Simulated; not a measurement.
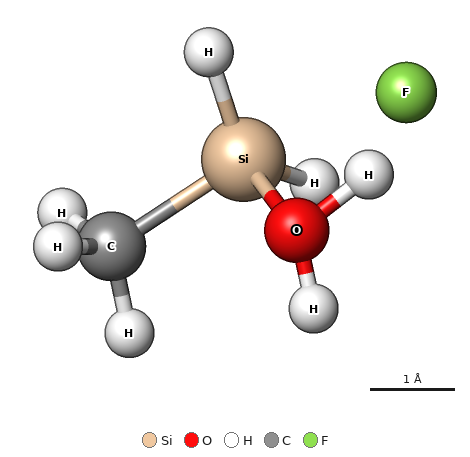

Fig. 1: The structure as given in the input (ball-and-stick view, seen at a tilt). Bond lengths as drawn: C–H 1.08 to 1.09 Å, C–Si 1.91 Å, H–O 0.96 to 1.09 Å, H–Si 1.45 Å and O–Si 1.80 Å.

## Geometry relaxation, with input and output: CH7FOSi

- system: CH7FOSi
- method: RKS PBE0-D4/def2-SVP

The input holds or restrains some coordinates. Figures and captions count atoms from 1; the log counts them from 0 in places.

## What the program printed
```
Functional definition: PBE0
  name "PBE0"
  cite "Adamo & Barone, J. Chem. Phys. 110, 6158 (1999) doi:10.1063/1.478522"
  cite "Perdew, Burke & Ernzerhof, Phys. Rev. Lett. 77, 3865 (1996) doi:10.1103/PhysRevLett.77.3865"
  parent pbe
  parameter a = 0.25
  parameter kappa = 0.804
  parameter beta = 0.06672455060314922
  exchange = (1 - a)*pbe_x(kappa = kappa, mu = beta*pi^2/3) + a*exact_x
  correlation = pbe_c(beta = beta)
996 factors; integrals over basis functions are off by at most 3.6e-4 eV
mean field evaluation 1: about -13769.4965 eV, gradient 6.0e1 eV
mean field evaluation 2: about -13766.3231 eV, gradient 7.3e1 eV
mean field evaluation 4: about -13776.3898 eV, gradient 2.6e0 eV
mean field evaluation 8: about -13776.4105 eV, gradient 2.2e-2 eV
mean field -13776.41050820 eV, -506.2737481899 hartree, gradient 3.6e-5 eV, S^2 0.000000; 0 other end points of the search recorded, 0 dependent functions left out
the calculation of the forces begins
reference -13776.41053260 eV, -506.2737490865 hartree; 22, 22 occupied and 73, 73 virtual orbitals, 996 factors
relax step   1: F+E_penalty+E_count = -13776.55371608 eV  Δ(F+E_penalty+E_count) = +0.000e0 eV  max|allowed force component| = 7.416e-1 eV/Å  Δτ_max = 0.0000 Å  (24 SCF iters, accepted)
  distance Si 0 - F 6 held at 2.211667 Å   reaction = -5.5594e-2 eV/Å
  distance O 1 - H 5 held at 1.091435 Å   reaction = -6.0762e-1 eV/Å
  distance Si 0 - O 1 held at 1.802960 Å   reaction = +1.6874e-1 eV/Å
  distance H 5 - F 6 held at 1.302776 Å   reaction = +1.3447e0 eV/Å
these checks for a lower state are left out or cut short: starts, cluster_reference, orbital_swaps, neighbouring_geometries, increment
996 factors; integrals over basis functions are off by at most 4.1e-4 eV
mean field evaluation 16: about -13776.4900 eV, gradient 3.1e-2 eV
mean field -13776.49744863 eV, -506.2769431918 hartree, gradient 8.1e-6 eV, S^2 0.000000; 0 other end points of the search recorded, 0 dependent functions left out
the calculation of the forces begins
reference -13776.49747319 eV, -506.2769440944 hartree; 22, 22 occupied and 73, 73 virtual orbitals, 996 factors
relax step   2: F+E_penalty+E_count = -13776.64080714 eV  Δ(F+E_penalty+E_count) = -8.709e-2 eV  max|allowed force component| = 3.030e-1 eV/Å  Δτ_max = 0.0985 Å  (28 SCF iters, accepted)
  distance Si 0 - F 6 held at 2.211667 Å   reaction = +2.6596e-1 eV/Å
  distance O 1 - H 5 held at 1.091435 Å   reaction = -6.1714e-1 eV/Å
  distance Si 0 - O 1 held at 1.802960 Å   reaction = -2.8974e-1 eV/Å
  distance H 5 - F 6 held at 1.302776 Å   reaction = +1.3067e0 eV/Å
these checks for a lower state are left out or cut short: starts, cluster_reference, orbital_swaps, neighbouring_geometries, increment
996 factors; integrals over basis functions are off by at most 4.3e-4 eV
mean field -13776.50927809 eV, -506.2773779165 hartree, gradient 9.9e-6 eV, S^2 0.000000; 0 other end points of the search recorded, 0 dependent functions left out
the calculation of the forces begins
reference -13776.50930275 eV, -506.2773788228 hartree; 22, 22 occupied and 73, 73 virtual orbitals, 996 factors
relax step   3: F+E_penalty+E_count = -13776.65294790 eV  Δ(F+E_penalty+E_count) = -1.214e-2 eV  max|allowed force component| = 9.447e-2 eV/Å  Δτ_max = 0.0633 Å  (28 SCF iters, accepted)
  distance Si 0 - F 6 held at 2.211667 Å   reaction = +4.3577e-1 eV/Å
  distance O 1 - H 5 held at 1.091435 Å   reaction = -5.8090e-1 eV/Å
  distance Si 0 - O 1 held at 1.802960 Å   reaction = -4.3719e-1 eV/Å
  distance H 5 - F 6 held at 1.302776 Å   reaction = +1.2535e0 eV/Å
these checks for a lower state are left out or cut short: starts, cluster_reference, orbital_swaps, neighbouring_geometries, increment
996 factors; integrals over basis functions are off by at most 4.3e-4 eV
mean field evaluation 32: about -13776.5109 eV, gradient 2.3e-5 eV
mean field -13776.51088059 eV, -506.2774368073 hartree, gradient 1.0e-5 eV, S^2 0.000000; 0 other end points of the search recorded, 0 dependent functions left out
the calculation of the forces begins
reference -13776.51090526 eV, -506.2774377138 hartree; 22, 22 occupied and 73, 73 virtual orbitals, 996 factors
relax step   4: F+E_penalty+E_count = -13776.65459088 eV  Δ(F+E_penalty+E_count) = -1.643e-3 eV  max|allowed force component| = 7.457e-2 eV/Å  Δτ_max = 0.0109 Å  (28 SCF iters, accepted)
  distance Si 0 - F 6 held at 2.211667 Å   reaction = +4.3026e-1 eV/Å
  distance O 1 - H 5 held at 1.091435 Å   reaction = -5.8708e-1 eV/Å
  distance Si 0 - O 1 held at 1.802960 Å   reaction = -4.1190e-1 eV/Å
  distance H 5 - F 6 held at 1.302776 Å   reaction = +1.2470e0 eV/Å
these checks for a lower state are left out or cut short: starts, cluster_reference, orbital_swaps, neighbouring_geometries, increment
996 factors; integrals over basis functions are off by at most 4.3e-4 eV
mean field -13776.51258668 eV, -506.2774995048 hartree, gradient 1.0e-5 eV, S^2 0.000000; 0 other end points of the search recorded, 0 dependent functions left out
the calculation of the forces begins
reference -13776.51261138 eV, -506.2775004126 hartree; 22, 22 occupied and 73, 73 virtual orbitals, 996 factors
relax step   5: F+E_penalty+E_count = -13776.65629832 eV  Δ(F+E_penalty+E_count) = -1.707e-3 eV  max|allowed force component| = 9.883e-2 eV/Å  Δτ_max = 0.0335 Å  (27 SCF iters, accepted)
  distance Si 0 - F 6 held at 2.211667 Å   reaction = +4.2061e-1 eV/Å
  distance O 1 - H 5 held at 1.091435 Å   reaction = -5.6295e-1 eV/Å
  distance Si 0 - O 1 held at 1.802960 Å   reaction = -2.9630e-1 eV/Å
  distance H 5 - F 6 held at 1.302776 Å   reaction = +1.2745e0 eV/Å
these checks for a lower state are left out or cut short: starts, cluster_reference, orbital_swaps, neighbouring_geometries, increment
996 factors; integrals over basis functions are off by at most 4.3e-4 eV
mean field -13776.51331136 eV, -506.2775261365 hartree, gradient 1.0e-5 eV, S^2 0.000000; 0 other end points of the search recorded, 0 dependent functions left out
the calculation of the forces begins
reference -13776.51333609 eV, -506.2775270452 hartree; 22, 22 occupied and 73, 73 virtual orbitals, 996 factors
relax step   6: F+E_penalty+E_count = -13776.65702231 eV  Δ(F+E_penalty+E_count) = -7.240e-4 eV  max|allowed force component| = 1.264e-2 eV/Å  Δτ_max = 0.0231 Å  (27 SCF iters, accepted)
  distance Si 0 - F 6 held at 2.211667 Å   reaction = +4.4343e-1 eV/Å
  distance O 1 - H 5 held at 1.091435 Å   reaction = -6.2550e-1 eV/Å
  distance Si 0 - O 1 held at 1.802960 Å   reaction = -3.1127e-1 eV/Å
  distance H 5 - F 6 held at 1.302776 Å   reaction = +1.2420e0 eV/Å
996 factors; integrals over basis functions are off by at most 4.3e-4 eV
mean field evaluation 64: about -13776.5133 eV, gradient 4.1e-5 eV
```

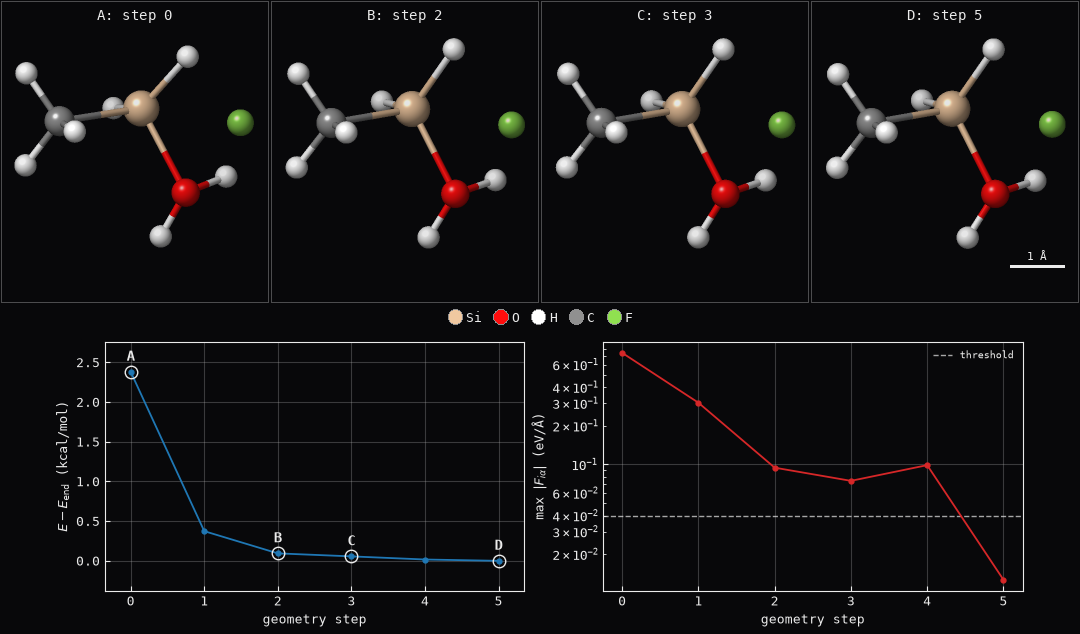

Fig. 2: Frames of the restrained relaxation (ball-and-stick view, seen at a tilt) above the curves, on which the letters mark them (the first geometry is step 0 here and step 1 in the log).

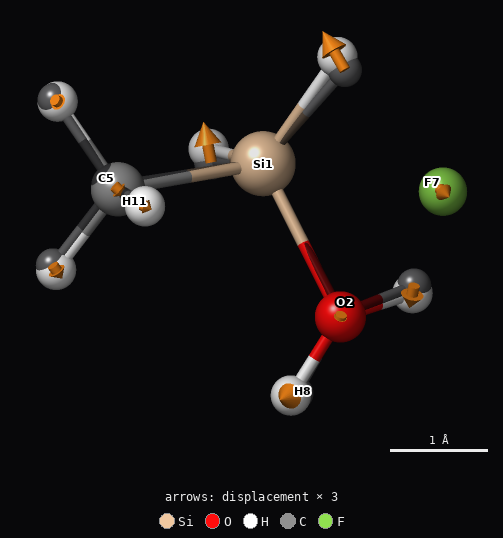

Fig. 3: Start (faint) and end (solid) with the displacements as orange arrows, magnified 3 times (ball-and-stick view, seen at a tilt). The two geometries are laid on each other by the best rigid fit. Over 5 geometry steps the energy falls by 2.38 kcal/mol. The largest force component left free by the constraints goes from 0.74 to 0.013 eV/Å. The atom that moves furthest after the best rigid fit is H4 (0.16 Å). Largest moves by element: H 0.16 Å, F 0.06 Å, C 0.05 Å, O 0.03 Å, Si 0.02 Å. Distances before and after: Si1–H3 1.453 → 1.485 Å, Si1–C5 1.911 → 1.888 Å, C5–H10 1.085 → 1.103 Å, C5–H11 1.086 → 1.102 Å. Among the angles that change: H3–Si1–H4 128.8° → 120.2°, O2–Si1–H4 102.9° → 110.8°, O2–Si1–H3 109.8° → 114.5°. (Atoms are counted from 1 in the order of the input.)

```
mean field -13776.51331136 eV, -506.2775261365 hartree, gradient 1.0e-5 eV, S^2 0.000000; 1 other end points of the search recorded, 0 dependent functions left out
the calculation of the forces begins
reference -13776.51333609 eV, -506.2775270452 hartree; 22, 22 occupied and 73, 73 virtual orbitals, 996 factors
Total energy: -13776.65704704 eV, -506.2828083253 hartree
Atom 0 at    -0.245538     0.198724    -0.534547 Å, force    -0.021531     0.237856    -0.367502 eV/Å
Atom 1 at     0.917047     1.008647     0.580392 Å, force     0.076316    -0.284889     0.641183 eV/Å
Atom 2 at     0.377762    -0.408791    -1.737607 Å, force     0.000672    -0.004159    -0.001401 eV/Å
Atom 3 at    -1.491297     0.988324    -0.660400 Å, force    -0.005725    -0.007026     0.000565 eV/Å
Atom 4 at    -0.672134    -1.267322     0.575575 Å, force     0.002543    -0.004148     0.012643 eV/Å
Atom 5 at     1.148079     1.729968    -0.205451 Å, force    -0.326557     0.692922    -1.568074 eV/Å
Atom 6 at     0.673590     2.022723    -1.382898 Å, force     0.279916    -0.639735     1.291202 eV/Å
Atom 7 at     1.628673     0.493173     0.980266 Å, force    -0.005345     0.005142    -0.004289 eV/Å
Atom 8 at     0.193456    -1.919032     0.782667 Å, force     0.001106     0.001983    -0.001608 eV/Å
Atom 9 at    -1.422862    -1.892842     0.063739 Å, force    -0.000927     0.002808    -0.003760 eV/Å
Atom 10 at    -1.106675    -0.953570     1.538165 Å, force    -0.000466    -0.000753     0.001041 eV/Å
Dipole moment:     0.264015    -0.527741     0.622453 e Å
```

## Trajectory as extended XYZ (Å, eV, eV/Å), 6 frames, from step=1 to step=6
```
11
Properties=species:S:1:pos:R:3:forces:R:3 step=1 energy=-13776.55372
Si   -0.2457    0.1807   -0.5439    0.3098  -0.1382   0.6890
O     0.8862    1.0171    0.5830   -0.1354  -0.1227   0.6627
H     0.4953   -0.3816   -1.6597    0.0623  -0.3340  -0.5936
H    -1.3908    1.0657   -0.5690   -0.6805   0.1605  -0.2509
C    -0.7068   -1.3051    0.5656    0.2802   0.7416  -0.4059
H     1.0573    1.7480   -0.2093   -0.1210   0.6657  -1.6729
F     0.6698    1.9887   -1.4296    0.2435  -0.3924   1.3410
H     1.6666    0.5460    0.8820    0.2553  -0.1555   0.0996
H     0.1429   -1.9504    0.7758    0.4536  -0.3130   0.0212
H    -1.4588   -1.9209    0.0843   -0.4310  -0.3449  -0.3409
H    -1.1159   -0.9882    1.5207   -0.2368   0.2328   0.4507
11
Properties=species:S:1:pos:R:3:forces:R:3 step=2 energy=-13776.64081
Si   -0.2357    0.1937   -0.5259   -0.1222   0.0128  -0.1551
O     0.9019    1.0254    0.5987    0.0950  -0.2529   0.6211
H     0.4353   -0.4208   -1.6905   -0.0009  -0.0218  -0.1596
H    -1.4596    1.0115   -0.6142   -0.1034   0.0133  -0.1123
C    -0.6958   -1.2872    0.5660    0.1852   0.3030  -0.0349
H     1.1002    1.7434   -0.1990   -0.2419   0.7282  -1.6237
F     0.6809    2.0046   -1.4045    0.2346  -0.5763   1.3668
H     1.6737    0.5389    0.9114    0.0254  -0.0672   0.0597
H     0.1670   -1.9386    0.7650    0.0858  -0.1021   0.0305
H    -1.4534   -1.9036    0.0636   -0.0931  -0.0504  -0.1117
H    -1.1145   -0.9674    1.5294   -0.0643   0.0134   0.1192
11
Properties=species:S:1:pos:R:3:forces:R:3 step=3 energy=-13776.65295
Si   -0.2436    0.1961   -0.5281   -0.0932   0.1783  -0.4487
O     0.9013    1.0110    0.6013    0.2545  -0.2249   0.6338
H     0.3960   -0.4101   -1.7285   -0.0377   0.0062   0.0679
H    -1.4888    0.9925   -0.6670    0.0622  -0.0574   0.0190
C    -0.6771   -1.2699    0.5805   -0.0146  -0.0082  -0.0213
H     1.1202    1.7339   -0.1865   -0.2986   0.7019  -1.5748
F     0.6866    2.0112   -1.3833    0.2226  -0.5991   1.3152
H     1.6598    0.5064    0.9256   -0.0945  -0.0050   0.0257
H     0.1877   -1.9268    0.7814   -0.0440   0.0278  -0.0016
H    -1.4307   -1.8856    0.0588    0.0202  -0.0027   0.0366
H    -1.1113   -0.9587    1.5457    0.0231  -0.0168  -0.0519
11
Properties=species:S:1:pos:R:3:forces:R:3 step=4 energy=-13776.65459
Si   -0.2425    0.1984   -0.5288   -0.0868   0.1725  -0.4242
O     0.9046    1.0133    0.5984    0.2164  -0.2451   0.6329
H     0.3885   -0.4172   -1.7252    0.0055   0.0202   0.0098
H    -1.4897    0.9855   -0.6646    0.0177  -0.0006   0.0037
C    -0.6766   -1.2680    0.5769   -0.0035  -0.0150   0.0113
H     1.1283    1.7362   -0.1881   -0.3242   0.6898  -1.5702
F     0.6852    2.0163   -1.3808    0.2285  -0.6178   1.2932
H     1.6547    0.5032    0.9314   -0.0579  -0.0124   0.0389
H     0.1875   -1.9232    0.7806   -0.0122   0.0065   0.0031
H    -1.4290   -1.8879    0.0593    0.0128   0.0088   0.0113
H    -1.1108   -0.9567    1.5407    0.0037  -0.0070  -0.0099
11
Properties=species:S:1:pos:R:3:forces:R:3 step=5 energy=-13776.65630
Si   -0.2428    0.1979   -0.5334   -0.0572   0.1930  -0.3646
O     0.9142    1.0075    0.5876   -0.0216  -0.1657   0.5602
H     0.3846   -0.4133   -1.7329   -0.0027   0.0069  -0.0003
H    -1.4891    0.9880   -0.6575    0.0096  -0.0040  -0.0091
C    -0.6747   -1.2673    0.5755    0.0112  -0.0070   0.0161
H     1.1331    1.7328   -0.1980   -0.2670   0.7011  -1.5763
F     0.6781    2.0196   -1.3846    0.2446  -0.6430   1.3321
H     1.6411    0.4990    0.9617    0.0908  -0.0765   0.0546
H     0.1900   -1.9207    0.7821   -0.0066   0.0006  -0.0027
H    -1.4260   -1.8896    0.0605   -0.0011  -0.0021   0.0051
H    -1.1085   -0.9539    1.5389    0.0000  -0.0035  -0.0150
11
Properties=species:S:1:pos:R:3:forces:R:3 step=6 energy=-13776.65702
Si   -0.2455    0.1987   -0.5345   -0.0215   0.2379  -0.3675
O     0.9170    1.0086    0.5804    0.0763  -0.2849   0.6412
H     0.3778   -0.4088   -1.7376    0.0007  -0.0042  -0.0014
H    -1.4913    0.9883   -0.6604   -0.0057  -0.0070   0.0006
C    -0.6721   -1.2673    0.5756    0.0025  -0.0041   0.0126
H     1.1481    1.7300   -0.2055   -0.3266   0.6929  -1.5681
F     0.6736    2.0227   -1.3829    0.2799  -0.6397   1.2912
H     1.6287    0.4932    0.9803   -0.0053   0.0051  -0.0043
H     0.1935   -1.9190    0.7827    0.0011   0.0020  -0.0016
H    -1.4229   -1.8928    0.0637   -0.0009   0.0028  -0.0038
H    -1.1067   -0.9536    1.5382   -0.0005  -0.0008   0.0010
```

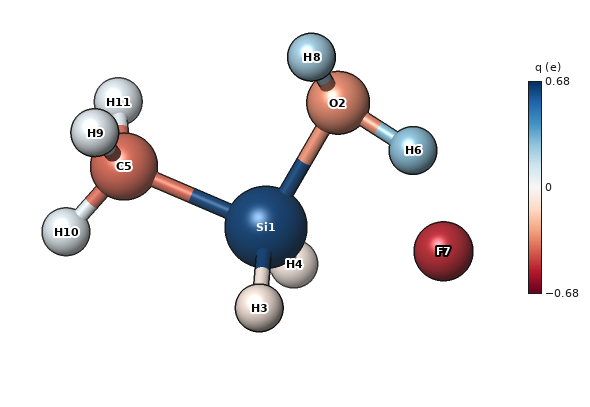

Fig. 4: Mulliken charges, as the colour of each atom (ball-and-stick view, seen at a tilt; atoms are numbered from 1 in the order of the input). By element: Si +0.65, O −0.32, H −0.07 to +0.28, C −0.39 and F −0.51 e.

This output came from the following input.

## Input file
```yaml
crystal:
  periodic: [false, false, false]
  atoms:
    - {symbol: Si, position_ang: [-0.245700, 0.180700, -0.543900]}
    - {symbol: O, position_ang: [0.886200, 1.017100, 0.583000]}
    - {symbol: H, position_ang: [0.495300, -0.381600, -1.659700]}
    - {symbol: H, position_ang: [-1.390800, 1.065700, -0.569000]}
    - {symbol: C, position_ang: [-0.706800, -1.305100, 0.565600]}
    - {symbol: H, position_ang: [1.057300, 1.748000, -0.209300]}
    - {symbol: F, position_ang: [0.669800, 1.988700, -1.429600]}
    - {symbol: H, position_ang: [1.666600, 0.546000, 0.882000]}
    - {symbol: H, position_ang: [0.142900, -1.950400, 0.775800]}
    - {symbol: H, position_ang: [-1.458800, -1.920900, 0.084300]}
    - {symbol: H, position_ang: [-1.115900, -0.988200, 1.520700]}
basis:
  gaussian: {orbitals: def2-SVP}
hamiltonian: {xc: pbe0, dispersion: d4}
relax: {f_tol: 0.04, max_steps: 150, escape_saddle: false, constraints: [{distance: [0, 6]}, {distance: [1, 5]}, {distance: [0, 1]}, {distance: [5, 6]}]}
```

Command:
```bash
dft run in.yaml --threads 4 --pin off --events-out ev --progress --plain --max-ram 9574MiB
```

## Summary

- outcome: converged under the restraints of the input
- total energy: −13776.6570 eV
- mean-field energy: −13776.5133 eV
- dispersion energy: −0.1437 eV
- SCF solution under orbital rotations: stable
- largest force (length of the vector) at the end, held atoms and coordinates included: 1.745 eV/Å
- dipole moment: 4.12 D
- hardware: 4 threads of Arm Neoverse V1, 23 GiB of memory available, shared host
- wall time: 8.5 s (CPU time 29 s)
- peak memory: 0.19 GiB
